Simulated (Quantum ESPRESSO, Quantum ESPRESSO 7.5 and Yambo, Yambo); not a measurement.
# InP (F-43m): one start, several treatments of the self-energy

How much does the gap of InP (F-43m) depend on the approximation to the self-energy?

Main program and level: Quantum ESPRESSO 7.5 and Yambo 5.3.0; PBE and many-body steps on it, plane waves.

The database entry behind the starting cell differs from later determinations by our own check (0.1 to 0.3 % short, probably kX units), so it need not match the best structure at ambient conditions.

## Step 1: The starting structure

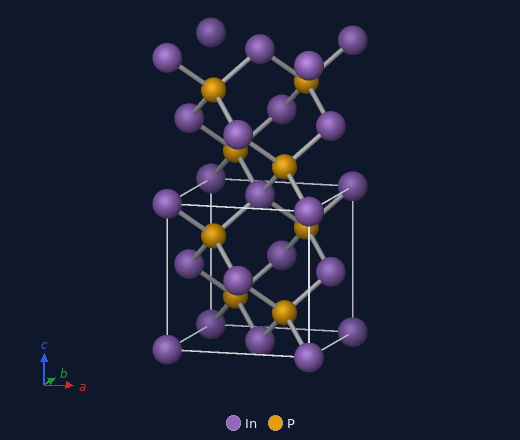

Start, viewed slightly off an axis; indium purple, phosphorus orange. 1×1×2 cells are drawn. This picture shows the conventional cell, with its axes. Bonds to atoms that aren't drawn are left out. Some periodic images of atoms are drawn too.

The cell and positions come from the Crystallography Open Database and are kept as given unless a step says otherwise.

## Step 2: Empty states on the mesh, 4×4×4 mesh, 332 bands

This step: Quantum ESPRESSO 7.5; DFT, PBE, plane waves, norm-conserving pseudopotentials.

The sums over transitions need many empty states on a uniform mesh; this step solves for them.

Contents of pw.in:

```
&control
  calculation = 'nscf'
  prefix = 'x'
  outdir = 'o'
  pseudo_dir = 'pseudo'
/
&system
  ibrav = 0
  nat = 2
  ntyp = 2
  ecutwfc = 62.0
  nbnd = 332
  force_symmorphic = .true.
/
&electrons
  conv_thr = 1e-9
  electron_maxstep = 80
  diago_full_acc = .true.
  diago_thr_init = 5e-6
/
ATOMIC_SPECIES
  In 114.82 In.upf
  P 30.974 P.upf
CELL_PARAMETERS angstrom
  -0.0000000000 2.9305000000 2.9305000000
  2.9305000000 -0.0000000000 2.9305000000
  2.9305000000 2.9305000000 -0.0000000000
ATOMIC_POSITIONS crystal
  In 0.0000000000 0.0000000000 0.0000000000
  P 0.2500000000 0.2500000000 0.2500000000
K_POINTS automatic
  4 4 4 0 0 0
```

Command:

```console
> OMP_NUM_THREADS=1 mpirun -n 4 pw.x -nk 4 -in pw.in > pw.out
```

Log:

```text
Program PWSCF v.7.5 starts

     This program is part of the open-source Quantum ESPRESSO suite
     for quantum simulation of materials; please cite
         "P. Giannozzi et al., J. Phys.:Condens. Matter 21 395502 (2009);
         "P. Giannozzi et al., J. Phys.:Condens. Matter 29 465901 (2017);
         "P. Giannozzi et al., J. Chem. Phys. 152 154105 (2020);
     in publications or presentations arising from this work. More details at

     Atomic positions and unit cell read from directory:
     o/x.save/

     Message from routine setup:
[...]
65.9107  66.1330  66.1330  67.2685  68.0625  68.0625  70.5456  70.5456
     [... 30 further rows ...]
   191.5040 191.6628 191.6628 192.0017 192.0063 192.3154 192.3252 192.3252
   192.9527 192.9527 194.0288 194.1056

          k = 0.3536 0.0000 0.0000 (  2826 PWs)   bands (ev):

     [... further k-points ...]

     highest occupied, lowest unoccupied level (ev):     7.1482    7.8576

     XML data file, pseudopotentials, collected wavefunctions

=------------------------------------------------------------------------------=
   JOB DONE.
=------------------------------------------------------------------------------=
```

Elapsed: 29 s, on 4 MPI ranks of Arm Neoverse V1, shared host; peak memory 0.55 GiB.

Numbers from this step:

```
gap                                                           : 0.7094 eV
k of the valence top                                          : 0, 0, 0
k of the conduction bottom                                    : 0, 0, 0
least direct gap                                              : 0.7094 eV
k points computed                                             : 8
lowest point of the top converged band, above the valence top : 186.6966 eV
```

On this mesh the gap is 0.709 eV.

The density comes from a self-consistent run that is not shown.

## Step 3: Conversion and set-up

This step: Yambo 5.3.0; conversion and set-up on PBE, plane waves, norm-conserving pseudopotentials.

The states are converted to the many-body program's format and the q mesh is built.

Command:

```console
> (cd o/x.save; p2y > p2y.log; mv SAVE ../..); yambo > setup.log
```

Log:

```text
 Yambo, version 5.3.0

 [02] CORE Variables Setup
 =========================

  [02.01] Unit cells
  ==================

  Cell kind             :  FCC
  Atoms in the cell     :  In  P
  number of In atoms    :  1
  number of P  atoms    :  1

  List of atomic masses
  Mass of In    :  114.8200
  Mass of P     :  30.97400

  List of atomic coordinates    : [cc]
  In1       :  0.000000  0.000000  0.000000  order 1
  P1       :  2.768921  2.768921  2.768921  order 2

  Alat factors          :  5.537842  5.537842  5.537842 [a.u.]
  Direct lattice volume :  339.6658 [a.u.]
[...]
==========================================

 IBZ Q-points                                      :   8
 BZ  Q-points                                      :   64

 K/Q-points units:
 rlu = crystal or reduced units; cc = cartesian coordinates; iku = interal k-units

 Q [1]          [rlu]:  0.000000  0.000000  0.000000
 Q [2]          [rlu]:  0.54193E-16  0.26437E-16  0.25000
 Q [3]          [rlu]: -0.10839E-15 -0.52875E-16 -0.50000
[...]
Q [7]          [rlu]: -0.17475E-18 -0.50000     -0.50000
 Q [8]          [rlu]:  0.250000 -0.500000 -0.250000

  [03.01] X indexes
  =================

   [03.01.01] Sigma indexes
   ========================

 [06] Game Over & Game summary
```

Hardware: 1 MPI rank.

## Step 4: G0W0, Godby-Needs plasmon pole

G0W0 replaces the xc potential by the self-energy, built once from these orbitals. Only a window of levels is corrected, while the sums run over the empty bands that the input names.

This step: G0W0 on PBE, plane waves, norm-conserving pseudopotentials.

Contents of gw2.in:

```
HF_and_locXC
gw0
dyson
ppa
em1d
rim_cut
RandQpts= 1000000
RandGvec= 1 RL
EXXRLvcs= 62 Ry
VXCRLvcs= 248 Ry
Chimod= "HARTREE"
% BndsRnXp
 1 | 140 |
%
NGsBlkXp= 10.5 Ry
% LongDrXp
 1 | 1 | 1 |
%
% GbndRnge
 1 | 140 |
%
DysSolver= "n"
ExtendOut
PPAPntXp= 27.21138 eV
% QPkrange
 1 | 1 | 8 | 11 |
%
```

Command:

```console
> OMP_NUM_THREADS=1 mpirun -n 4 yambo -F gw2.in -J gw2 -C gw2 > gw2.log
```

Log:

```text
 Yambo, version 5.3.0

 [02] CORE Variables Setup
 =========================

  [... cell, symmetries and grids as in the set-up ...]

  [02.05] Energies & Occupations
  ==============================

  [X] === General ===
  [X] Electronic Temperature                        :  0.000000  0.000000 [eV K]
  [X] Bosonic    Temperature                        :  0.000000  0.000000 [eV K]
  [X] Finite Temperature mode                       : no
  [X] El. density                                   :  0.35762E+24 [cm-3]
  [X] Fermi Level                                   :  7.148157 [eV]

  [X] === Gaps and Widths ===
  [X] Conduction Band Min                           :  0.709393 [eV]
  [X] Valence Band Max                              :  0.000000 [eV]
  [X] Filled Bands                                  :   9
  [X] Empty Bands                                   :    10   332
  [X] Direct Gap                                    :  0.709393 [eV]
  [X] Direct Gap localized at k                     :  1
  [X] Indirect Gap                                  :  0.709393 [eV]
  [X] Indirect Gap between kpts                     :  1  1
  [X] Last valence band width                       :  2.910625 [eV]
  [X] 1st conduction band width                     :  3.585714 [eV]

 [03] Transferred momenta grid and indexing
 ==========================================

 IBZ Q-points                                      :   8
 BZ  Q-points                                      :   64

 K/Q-points units:
 rlu = crystal or reduced units; cc = cartesian coordinates; iku = interal k-units

 Q [1]          [rlu]:  0.000000  0.000000  0.000000
 Q [2]          [rlu]:  0.54193E-16  0.26437E-16  0.25000
 Q [3]          [rlu]: -0.10839E-15 -0.52875E-16 -0.50000
 Q [4]          [rlu]:  0.87374E-19  0.25000      0.25000
 Q [5]          [rlu]:  0.23853E-16  0.25000      0.50000
 Q [6]          [rlu]:  0.44978E-16  0.25000     -0.25000
 Q [7]          [rlu]: -0.17475E-18 -0.50000     -0.50000
 Q [8]          [rlu]:  0.250000 -0.500000 -0.250000

 [04] Coloumb potential Random Integration (RIM)
 ===============================================

  [04.01] RIM initialization
  ==========================

  * Diagonal components only detected *

  8 x (sBL volume)        :  0.091285 [a.u.]
  sBZ random points       :  1000000
  Points outside the sBZ  :   7999624
  RL volume               :  0.730277 [a.u.]
  Integrated volume       :  0.730312 [a.u.]

  [04.02] RIM integrals
  =====================

  Gamma point sphere radius             :  0.081674 [a.u.]
  Points outside the sphere             :   799635
  [Int_sBZ(q=0) 1/q^2]*(Vol_sBZ)^(-1/3) =:  7.763403
                                 should be <:  7.795600

  Summary of Coulomb integrals for non-metallic bands |Q|[au] RIM/Bare

  Q [1] 0.100000E-4 0.995870 * Q [2] 0.245646 1.064378
  Q [4] 0.283648 1.062979 * Q [6] 0.401138 1.025806
  Q [5] 0.470377 1.018843 * Q [3] 0.491292 1.016674
  Q [7] 0.567295 1.013309 * Q [8] 0.634256 1.010147

 [WARNING] [Xp] User bands 1-140 break level degeneracy

 [05] Dipoles
 ============

  [05.01] Setup: observables and procedures
  =========================================

 [06] Dynamic Dielectric Matrix (PPA)
 ====================================

 [WR./gw2//ndb.pp]---------------------------------------------------------------
  Brillouin Zone Q/K grids (IBZ/BZ)                :    8   64    8   64
  RL vectors                                       :   3479 [WF]
  Coulomb cutoff potential                         : none
  Electronic Temperature                           :  0.000000 [K]
  Bosonic    Temperature                           :  0.000000 [K]
  PPA    diel. fun.  energies                      : Perdew, Burke & Ernzerhof(X)+Perdew, Burke & Ernzerhof(C)
  wavefunctions                                    : Perdew, Burke & Ernzerhof(X)+Perdew, Burke & Ernzerhof(C)
  Global Gauge                                     : length
  X matrix size                                    :  181
  X band range                                     :    1  140
  X e/h energy range                               : -1.000000 -1.000000 [eV]
  X Time ordering                                  : R
  X Hxc Kernel                                     : HARTREE
  X Drude frequency                                :  0.000000  0.000000
  X poles                                          :  100.0000 [o/o]
  RL vectors in the sum                            :   3479
  [r,Vnl] included                                 : yes
  Field direction                                  :  0.577350E-5  0.577350E-5  0.577350E-5
  BZ energy Double Grid                            : no
  BZ energy DbGd points                            : 0
  BZ Q point size factor                           : -1.000000
  X Optical Averaged directions                    : none

 [07] Local Exchange-Correlation + Non-Local Fock
 ================================================

 [VXC] Plane waves :  22227
 [EXS] Plane waves :  2837

 QP @ state[ 1 ] K range:  1  1
 QP @ state[ 1 ] b range:   8  11

 [xc] Functional : Perdew, Burke & Ernzerhof(X)+Perdew, Burke & Ernzerhof(C)
 [xc] LIBXC used to calculate xc functional
  PP Number of Atomic Species                      :  2
  NLCC RL compoments                               :  22227
  PP Number of Atomic Species                      :  2
  NLCC RL compoments                               :  22227

 [xc] E_xc :  -9.123540 [Ha]
      E_xc :  -18.24708 [Ry]

  Local XC kind (lXC) : Perdew, Burke & Ernzerhof(X)+Perdew, Burke & Ernzerhof(C)
  Non-Local XC kind (nlXC) : Hartree-Fock

  Corrections @ K [1] :  [eV]
 <8|nlXC|8> = -14.09355 -0.68615E-17 <8|lXC|8> = -12.52831  0.000000
 <9|nlXC|9> = -14.09363 -0.78325E-17 <9|lXC|9> = -12.52831  0.000000
 <10|nlXC|10> = -7.566941  0.14123E-17 <10|lXC|10> = -11.29083  0.000000
 <11|nlXC|11> = -6.418432 -0.16616E-17 <11|lXC|11> = -10.21593  0.000000

 [08] Dyson equation: Newton solver
 ==================================

  [08.01] G0W0 (W PPA)
  ====================

  [  GW  ] Bands range     :    1  140
  [GW/PPA] G damping       :  0.100000 [eV]

  QP @ state[ 1 ] K range:  1  1
  QP @ state[ 1 ] b range:   8  11

   Sc/G bands                                       :    1  140
   Sc/G damping                                     :  0.100000 ev
   Sc bands terminator                              : no
   Sx RL components                                 :  2837

   QP @ state[ 1 ] K range                          :  1  1
   QP @ state[ 1 ] b range                          :   8  11
   GF energies kind                                 : Perdew, Burke & Ernzerhof(X)+Perdew, Burke & Ernzerhof(C)
   GF WF`s kind                                     : Perdew, Burke & Ernzerhof(X)+Perdew, Burke & Ernzerhof(C)
   Xs energies kind                                 : Perdew, Burke & Ernzerhof(X)+Perdew, Burke & Ernzerhof(C)
   Xs WF`s kind                                     : Perdew, Burke & Ernzerhof(X)+Perdew, Burke & Ernzerhof(C)

 [11] Game Over & Game summary
```

Numbers from this step:

| Property | Result |
| --- | --- |
| G0W0 gap on the points computed | 1.053 eV |
| starting gap on the mesh | 0.7094 eV |
| k of the valence top | 0, 0, 0 |
| k of the conduction bottom | 0, 0, 0 |
| least direct G0W0 gap on the computed points | 1.053 eV |
| Z at the valence top | 0.7821 |
| Z at the conduction bottom | 0.7939 |

The gap on the mesh goes from 0.71 eV to 1.05 eV, a correction of +0.34 eV.

(Part 1 of 2 ends here.)

[Paths, hosts, dates, memory and timing lines, banners, echoed tables and standing remarks are left out of the program output.]

[Logs are printed without paths, hosts, clocks, repeated set-up lines and the standing remarks that a program may print on its own settings, such as how far it seeks lower states.]

[Runs of the session that timed out or met a known fault of the program may be left out.]

[Hosts, paths, dates, database ids (printed as entryN), source tags and the programs' standing remarks are cut or masked in the printed files.]
